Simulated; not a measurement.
## Single-point calculation, with input and output: RbFeCl3 (charge −0.1) (part 1 of 2)

- system: RbFeCl3 (Pm-3m, 5 atoms in the cell, total charge −0.1)
- method: DFT r2SCAN, scalar-relativistic, plane waves, PAW, spin-polarised

The structure derives from a Materials Project entry. Figures and captions count atoms from 1; the log counts them from 0 in places.

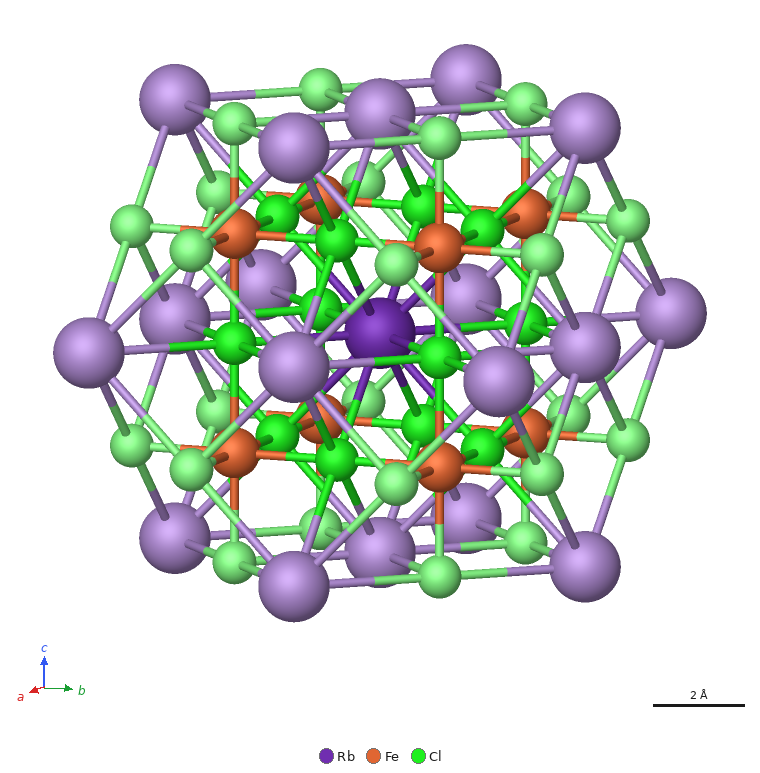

Figure 1. The input geometry (ball-and-stick view of the cell of the calculation, seen slightly off an axis; neighbours outside the cell are drawn fainter). An atom can appear more than once, as a periodic image.

**The input**
```yaml
crystal:
  lattice:
    - [4.93012219, 0.0, 0.0]
    - [0.0, 4.93012219, 0.0]
    - [0.0, 0.0, 4.93012219]
  atoms:
    - { symbol: Rb, position: [0.5, 0.5, 0.5] }
    - { symbol: Fe, position: [0.0, 0.0, 0.0], spin: -3.58 }
    - { symbol: Cl, position: [0.5, 0.0, 0.0], spin: -0.08 }
    - { symbol: Cl, position: [0.0, 0.5, 0.0], spin: -0.08 }
    - { symbol: Cl, position: [0.0, 0.0, 0.5], spin: -0.07 }
magnetization:
  spin_polarized: true
total_charge: -0.1
basis:
  ecutwfc: 500
  fft_grid_basis: typed
kpoints:
  mp_grid: { grid: [6, 6, 6] }
hamiltonian:
  xc: r2scan
  pseudopotentials: { kind: paw }
scf:
  occupations: { method: gaussian, width: 0.05 }
output:
  forces: true
  stress: true
  eigenvalues: true
  bader: true
  write_density: true
  volumetric_format: npy
  populations: true
```

Machine: 2 threads of Arm Neoverse N1, 98 GiB of memory available, shared host.

Run as:
```bash
dft run input.yaml --threads 2 --pin off --max-ram 4096MiB --backend cpu --events-out ev --progress --plain --runs-dir out
```

**The program's output**
```
Engine: dft, aarch64-unknown-linux-gnu
Pseudopotentials: kind: paw
Pseudopotential: Rb, paw, valence charge 9, recommended cutoff 500 eV (meta_gga), Rb.paw
Pseudopotential: Fe, paw, valence charge 16, recommended cutoff 500 eV (meta_gga), Fe.paw
Pseudopotential: Cl, paw, valence charge 7, recommended cutoff 500 eV (meta_gga), Cl.paw
Functional definition: r2SCAN
  parameter k0 = 0.174
  parameter k1 = 0.065
  parameter a1 = 4.9479
  exchange = r2scan_x(k0 = k0, k1 = k1, a1 = a1)
  correlation = r2scan_c
Crystal: 5 atoms, lattice volume = 119.832 Å³
Basis set: ecut = 500 eV, 2969 PW (Γ), exchange–correlation on 144×144×144 points (64 copies of the dense FFT grid, shifted against one another)
Bands: 30, of which v1, the nominal top of the filled ones, is band 23 counted from 1 (22 counted from 0)
Symmetry: 16 space group operations
Space group: P4/mmm (ITA 123), of the structure as read, at distance tolerance 4.9e-5 Å
Magnetic group: BNS 123.339 (UNI 999), of the structure as read, at distance tolerance 4.9e-5 Å
k-points: 40 of 216
Non-local potential: Rb, projectors of the file, l = 0: 3, l = 1: 2, l = 2: 2
Non-local potential: Fe, projectors of the file, l = 0: 3, l = 1: 2, l = 2: 3, l = 3: 1
Non-local potential: Cl, projectors of the file, l = 0: 2, l = 1: 2, l = 2: 2
PAW form: soft (Blöchl's): semilocal exchange-correlation on the pseudo side does not see the compensation charge
PAW frozen core: Rb, regenerated for the run's functional (the file was generated under x = pbe(κ = 0.804, μ = 0.2195149727645171), c = pbe(β = 0.06672455060314922))
PAW frozen core: Fe, regenerated for the run's functional (the file was generated under x = pbe(κ = 0.804, μ = 0.2195149727645171), c = pbe(β = 0.06672455060314922))
PAW frozen core: Cl, regenerated for the run's functional (the file was generated under x = pbe(κ = 0.804, μ = 0.2195149727645171), c = pbe(β = 0.06672455060314922))
PAW one-centre angular grid: Rb, 302 points (default); XC on 160 Gauss nodes
PAW one-centre angular grid: Fe, 590 points (default); XC on 160 Gauss nodes
PAW one-centre angular grid: Cl, 302 points (default); XC on 160 Gauss nodes
Initial density: superposition of atomic densities (chi_scale 0.1, normalization cell, long waves kept (reshape's long-wave potential 0.00 eV rms))
Starting moments: Σ|m| = 3.81 μB on 4 of 5 sites
Initial wavefunctions: pseudopotential atomic-orbital guess
Functional: x = r2scan, c = r2scan; τ floored in thin density (d = 2e-4 eV/Å³)
SCF iter   1: F=—  HF=-11021.827810 eV  |F-HF|=—  |Δ(HF+E_count)|=         —  Δρ=5.32e-2 (↑3.74e-2 ↓5.32e-2)  dr2=9.77e0  dr2_τ=2.54e-2  dr2_m=1.63e-1  M=-3.900 μB ∫|m|=3.900 μB  β_m=1.00  ethr=3.10e-3  ⟨swp⟩=8.0  Hψ=11467  notcnv=0
Mixer restart at iter 1: flushing history
preconditioner: auto → Kerker (q_TF=auto, 2.327 Å⁻¹)  [metal: Δε(μ)=0.013 eV  Ē_g=11.222 eV  σ=0.050 eV  W_gap=0.14  n_scr=26 (ndim 8)  ℏωp=20.4 eV  f_vac=0.001  D(μ)=9.74/eV (n_scr^D=122)]
spin=Collinear: Kerker preconditioning applied to the charge; magnetization (m = ρ↑ − ρ↓) channel mixes plain (no charge-response kernel on spin).
SCF iter   2: F=—  HF=-11021.065049 eV  |F-HF|=—  |Δ(HF+E_count)|=   7.63e-1  Δρ=2.17e-2 (↑1.87e-2 ↓2.17e-2)  dr2=2.72e0  dr2_τ=2.47e-2  dr2_m=1.34e-2  M=-3.900 μB ∫|m|=3.916 μB  β_m=1.00  ethr=3.10e-3  ⟨swp⟩=3.4  Hψ=5775  notcnv=0  defer=82  κ⁻¹=1.0e0(r=1)
SCF iter   3: F=—  HF=-11021.112318 eV  |F-HF|=—  |Δ(HF+E_count)|=   4.73e-2  Δρ=1.02e-2 (↑8.09e-3 ↓1.02e-2)  dr2=5.70e-1  dr2_τ=1.94e-3  dr2_m=4.73e-3  M=-3.900 μB ∫|m|=3.940 μB  β_m=1.00  ethr=3.10e-3  ⟨swp⟩=3.1  Hψ=4712  notcnv=0  defer=82  κ⁻¹=2.5e-2(r=2)
SCF iter   4: F=—  HF=-11021.359618 eV  |F-HF|=—  |Δ(HF+E_count)|=   2.47e-1  Δρ=6.29e-3 (↑6.29e-3 ↓4.28e-3)  dr2=2.31e-1  dr2_τ=8.97e-4  dr2_m=5.83e-3  M=-3.900 μB ∫|m|=3.936 μB  β_m=1.00  ethr=1.24e-3  ⟨swp⟩=3.1  Hψ=4291  notcnv=0  defer=90  κ⁻¹=1.1e-2(r=3)
SCF iter   5: F=—  HF=-11021.879146 eV  |F-HF|=—  |Δ(HF+E_count)|=         —  Δρ=3.22e-2 (↑3.22e-2 ↓2.96e-3)  dr2=4.02e-1  dr2_τ=8.22e-3  dr2_m=2.79e-1  M=-3.900 μB ∫|m|=3.929 μB  β_m=1.00  ethr=5.02e-4  ⟨swp⟩=3.0  Hψ=4285  notcnv=0  defer=90
Mixer restart at iter 5: flushing history
SCF iter   6: F=—  HF=-11021.631687 eV  |F-HF|=—  |Δ(HF+E_count)|=   2.47e-1  Δρ=4.07e-3 (↑4.07e-3 ↓3.59e-3)  dr2=9.18e-2  dr2_τ=3.92e-4  dr2_m=1.98e-3  M=-3.900 μB ∫|m|=3.923 μB  β_m=1.00  ethr=1.08e-4  ⟨swp⟩=3.3  Hψ=5261  notcnv=0  defer=90
SCF iter   7: F=—  HF=-11021.624131 eV  |F-HF|=—  |Δ(HF+E_count)|=   7.56e-3  Δρ=2.35e-3 (↑2.35e-3 ↓2.09e-3)  dr2=5.32e-2  dr2_τ=1.43e-4  dr2_m=6.52e-5  M=-3.900 μB ∫|m|=3.919 μB  β_m=1.00  ethr=1.08e-4  ⟨swp⟩=2.1  Hψ=3701  notcnv=0  defer=148  κ⁻¹=1.0e0(r=1)
SCF iter   8: F=—  HF=-11021.617976 eV  |F-HF|=—  |Δ(HF+E_count)|=   6.15e-3  Δρ=1.45e-3 (↑1.37e-3 ↓1.45e-3)  dr2=2.57e-2  dr2_τ=8.97e-5  dr2_m=1.68e-5  M=-3.900 μB ∫|m|=3.917 μB  β_m=1.00  ethr=1.08e-4  ⟨swp⟩=2.1  Hψ=3200  notcnv=0  defer=172  κ⁻¹=7.5e-2(r=2)
SCF iter   9: F=—  HF=-11021.613098 eV  |F-HF|=—  |Δ(HF+E_count)|=   4.88e-3  Δρ=9.01e-4 (↑9.01e-4 ↓6.84e-4)  dr2=7.77e-3  dr2_τ=4.14e-5  dr2_m=5.28e-5  M=-3.900 μB ∫|m|=3.917 μB  β_m=1.00  ethr=5.57e-5  ⟨swp⟩=2.7  Hψ=4093  notcnv=0  defer=172  κ⁻¹=2.7e-2(r=3)
SCF iter  10: F=—  HF=-11021.611208 eV  |F-HF|=—  |Δ(HF+E_count)|=   1.89e-3  Δρ=6.07e-4 (↑5.82e-4 ↓6.07e-4)  dr2=1.57e-3  dr2_τ=7.72e-6  dr2_m=2.86e-6  M=-3.900 μB ∫|m|=3.917 μB  β_m=1.00  ethr=1.68e-5  ⟨swp⟩=2.1  Hψ=4048  notcnv=0  defer=172  κ⁻¹=3.0e-3(r=4)
SCF iter  11: F=—  HF=-11021.611306 eV  |F-HF|=—  |Δ(HF+E_count)|=   9.83e-5  Δρ=2.92e-4 (↑2.92e-4 ↓2.35e-4)  dr2=3.41e-4  dr2_τ=3.66e-6  dr2_m=1.03e-5  M=-3.900 μB ∫|m|=3.917 μB  β_m=1.00  ethr=3.41e-6  ⟨swp⟩=2.0  Hψ=4022  notcnv=0  defer=172  κ⁻¹=1.0e-3(r=5)
SCF iter  12: F=—  HF=-11021.611385 eV  |F-HF|=—  |Δ(HF+E_count)|=   7.91e-5  Δρ=1.52e-4 (↑1.46e-4 ↓1.52e-4)  dr2=6.62e-5  dr2_τ=1.18e-6  dr2_m=4.50e-7  M=-3.900 μB ∫|m|=3.917 μB  β_m=1.00  ethr=7.40e-7  ⟨swp⟩=2.0  Hψ=4308  notcnv=0  defer=172  κ⁻¹=2.5e-4(r=6)
SCF iter  13: F=—  HF=-11021.611419 eV  |F-HF|=—  |Δ(HF+E_count)|=   3.42e-5  Δρ=9.24e-5 (↑8.40e-5 ↓9.24e-5)  dr2=2.96e-5  dr2_τ=3.75e-7  dr2_m=2.58e-7  M=-3.900 μB ∫|m|=3.917 μB  β_m=1.00  ethr=1.43e-7  ⟨swp⟩=1.4  Hψ=2461  notcnv=0  defer=172  κ⁻¹=1.3e-4(r=7)
SCF iter  14: F=—  HF=-11021.611432 eV  |F-HF|=—  |Δ(HF+E_count)|=   1.27e-5  Δρ=3.49e-5 (↑3.49e-5 ↓3.48e-5)  dr2=5.28e-6  dr2_τ=7.31e-8  dr2_m=5.88e-8  M=-3.900 μB ∫|m|=3.917 μB  β_m=1.00  ethr=6.43e-8  ⟨swp⟩=2.0  Hψ=4219  notcnv=0  defer=172  κ⁻¹=1.8e-5(r=8)
SCF iter  15: F=—  HF=-11021.611434 eV  |F-HF|=—  |Δ(HF+E_count)|=   2.24e-6  Δρ=2.56e-5 (↑2.52e-5 ↓2.56e-5)  dr2=2.24e-6  dr2_τ=3.42e-8  dr2_m=1.09e-8  M=-3.900 μB ∫|m|=3.917 μB  β_m=1.00  ethr=1.15e-8  ⟨swp⟩=2.4  Hψ=3724  notcnv=0  defer=172  κ⁻¹=1.6e-5(r=8)
SCF iter  16: F=—  HF=-11021.611437 eV  |F-HF|=—  |Δ(HF+E_count)|=   3.00e-6  Δρ=1.06e-5 (↑1.06e-5 ↓9.99e-6)  dr2=4.96e-7  dr2_τ=4.15e-9  dr2_m=1.97e-8  M=-3.900 μB ∫|m|=3.917 μB  β_m=1.00  ethr=4.85e-9  ⟨swp⟩=2.0  Hψ=4256  notcnv=0  defer=172  κ⁻¹=4.6e-6(r=8)
SCF iter  17: F=—  HF=-11021.611438 eV  |F-HF|=—  |Δ(HF+E_count)|=   6.00e-8  Δρ=5.94e-6 (↑5.45e-6 ↓5.94e-6)  dr2=2.44e-7  dr2_τ=1.24e-9  dr2_m=9.33e-10  M=-3.900 μB ∫|m|=3.917 μB  β_m=1.00  ethr=1.08e-9  ⟨swp⟩=2.1  Hψ=3524  notcnv=0  defer=172  κ⁻¹=3.9e-6(r=8)
SCF iter  18: F=-11021.611437 eV  HF=-11021.611437 eV  |F-HF|=1.53e-8  |Δ(HF+E_count)|=   5.88e-8  Δρ=3.41e-6 (↑3.41e-6 ↓2.83e-6)  dr2=7.91e-8  dr2_τ=6.51e-10  dr2_m=1.08e-9  M=-3.900 μB ∫|m|=3.917 μB  ethr=2.17e-10  ⟨swp⟩=11.5  Hψ=12104  notcnv=0
SCF 1 converged in 18 iterations: F = -11021.611437 eV  dr2 = 7.91e-8
  greatest PAW one-centre occupation: 1.008 electrons in one spin orbital (limit 2), on the Fe atom at site 1 (counted from 0), in its partial waves of l = 1
Symmetry: 8 space group operations
k-points: 64 of 216
Initial density: read from a saved state, or passed on in memory by an earlier SCF of this step, an earlier step, the calling program or the single point that the run made first
Starting moments: Σ|m| = 3.81 μB on 4 of 5 sites; this step starts from the density that it was given
Initial wavefunctions: those read from a saved state, or passed on in memory by an earlier step or the calling program
iter 1 solved again at ethr=1.72e-10 eV; its pass at ethr=2.17e-6 eV (dr2=7.91e-8 eV) is discarded
SCF iter   1: F=—  HF=-11021.611437 eV  |F-HF|=—  |Δ(HF+E_count)|=         —  Δρ=3.41e-6 (↑3.41e-6 ↓2.83e-6)  dr2=7.91e-8  dr2_τ=6.51e-10  dr2_m=1.08e-9  M=-3.900 μB ∫|m|=3.917 μB  ethr=1.72e-10  ⟨swp⟩=1.0  Hψ=19904  notcnv=0
preconditioner: auto → Resta (q_TF=auto, 2.327 Å⁻¹)  ε∞=3.9  [insulator: Δε(μ)=0.136 eV  Ē_g=12.019 eV  σ=0.050 eV  W_gap=0.66  n_scr=26 (ndim 8)  ℏωp=20.4 eV  f_vac=0.028  D(μ)=1.71/eV (n_scr^D=6)  ε∞_Penn≈3.9]
spin=Collinear: Resta preconditioning applied to the charge; magnetization (m = ρ↑ − ρ↓) channel mixes plain (no charge-response kernel on spin).
SCF iter   2: F=—  HF=-11021.611464 eV  |F-HF|=—  |Δ(HF+E_count)|=   2.63e-5  Δρ=1.05e-4 (↑1.05e-4 ↓4.27e-5)  dr2=1.01e-5  dr2_τ=1.39e-7  dr2_m=3.59e-6  M=-3.900 μB ∫|m|=3.917 μB  ethr=2.17e-6  ⟨swp⟩=1.0  Hψ=13819  notcnv=0
SCF iter   3: F=—  HF=-11021.611570 eV  |F-HF|=—  |Δ(HF+E_count)|=   1.06e-4  Δρ=4.10e-5 (↑2.98e-5 ↓4.10e-5)  dr2=3.70e-6  dr2_τ=6.81e-8  dr2_m=1.02e-7  M=-3.900 μB ∫|m|=3.917 μB  ethr=4.09e-8  ⟨swp⟩=1.0  Hψ=11167  notcnv=0
SCF iter   4: F=-11021.611569 eV  HF=-11021.611569 eV  |F-HF|=1.30e-8  |Δ(HF+E_count)|=   1.17e-6  Δρ=2.36e-6 (↑2.36e-6 ↓1.97e-6)  dr2=1.74e-8  dr2_τ=7.06e-10  dr2_m=7.35e-10  M=-3.900 μB ∫|m|=3.917 μB  ethr=2.17e-10  ⟨swp⟩=2.0  Hψ=11145  notcnv=0
SCF iter   5: F=-11021.611569 eV  HF=-11021.611569 eV  |F-HF|=1.33e-8  |Δ(HF+E_count)|=  4.55e-11  Δρ=2.39e-6 (↑2.39e-6 ↓1.99e-6)  dr2=1.78e-8  dr2_τ=7.21e-10  dr2_m=7.61e-10  M=-3.900 μB ∫|m|=3.917 μB  ethr=3.77e-11  ⟨swp⟩=1.4  Hψ=13051  notcnv=0
SCF 2 converged in 5 iterations: F = -11021.611569 eV  dr2 = 1.78e-8
an SCF along what the orbitals of the run's state read of its open shells (or to have them read: on a GPU, or by another smearing), with 8 of the crystal's symmetry operations given up (64 k-points in place of 40), reached no lower state that the run goes on to. This is no proof of a minimum
k-points: 52 of 216
iter 1 solved again at ethr=1.72e-10 eV; its pass at ethr=2.17e-6 eV (dr2=7.91e-8 eV) is discarded
```

Timing: the run behind this (5 atoms in its input) took 9.1 min of wall time on 2 threads of Arm Neoverse N1. The machine was shared, so the time is rough. The program was a development build.
